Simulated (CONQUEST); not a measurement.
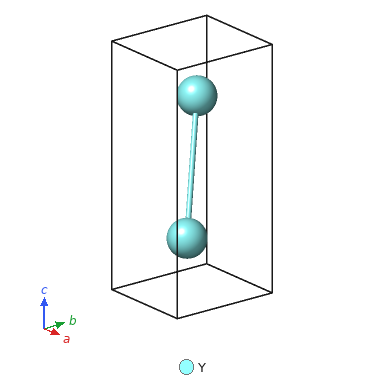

System: Y, space group P6_3/mmc (No. 194). The picture shows the conventional cell.

Starting cell:
```cif
data_structure
_symmetry_space_group_name_H-M 'P 1'
_symmetry_Int_Tables_number 1
_cell_length_a 3.6474
_cell_length_b 5.7306
_cell_length_c 6.3175
_cell_angle_alpha 90.000
_cell_angle_beta 90.000
_cell_angle_gamma 90.000
_cell_volume 132.05
loop_
_atom_site_label
_atom_site_type_symbol
_atom_site_fract_x
_atom_site_fract_y
_atom_site_fract_z
_atom_site_occupancy
Y1 Y 0.00000 0.75000 0.33333 1
Y2 Y 0.50000 0.75000 0.83333 1
Y3 Y 0.00000 0.25000 0.66667 1
Y4 Y 0.50000 0.25000 0.16667 1
```

Calculation (CONQUEST 1.3): DFT in numerical atomic orbitals with pseudopotentials, no spin polarisation; energies at scaled volumes of the given cell, shape and fractions fixed, counted from the fit's minimum, third-order Birch-Murnaghan fit. Level: PBE.

```
         setting                            value
          k mesh                            7×5×4
     occupations                      Fermi–Dirac
  smearing width                          0.05 eV
      potentials                PseudoDojo NC PBE
program settings  basis DZP, grid points 36,60,60
```

Predict the energy and pressure against volume. The volume takes the values 31.03, 31.69, 32.35, 33.01, 33.67, 34.33, 34.99 Å³/atom.

A third-order Birch–Murnaghan fit gives V0 = 33.11 Å³/atom, B0 = 42.8 GPa. The energy is 18.87 meV/atom at volume 31.03 Å³/atom and 13.31 meV/atom at 34.99 Å³/atom; the lowest computed point is at volume 33.01 Å³/atom (−0.01 meV/atom). The pressure falls from 3.01 GPa at volume 31.03 Å³/atom to −2.19 GPa at 34.99 Å³/atom, and changes sign near 33.12 Å³/atom.

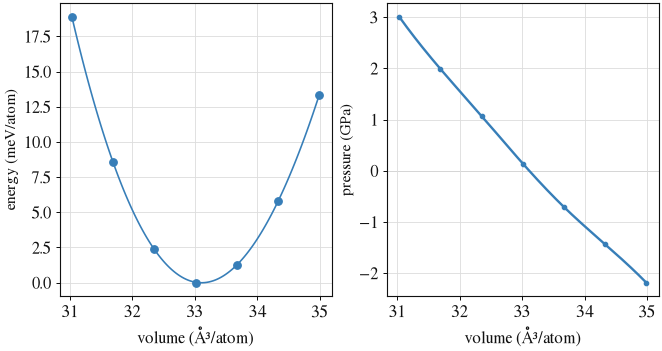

Caveats: shape and atomic fractions are frozen while scaling, which makes layered, chain and framework solids too stiff.

Cost: the PBE equation of state behind this took 9.8 min on one thread of AMD EPYC 7B13 (Zen 3). The host was shared with other jobs.
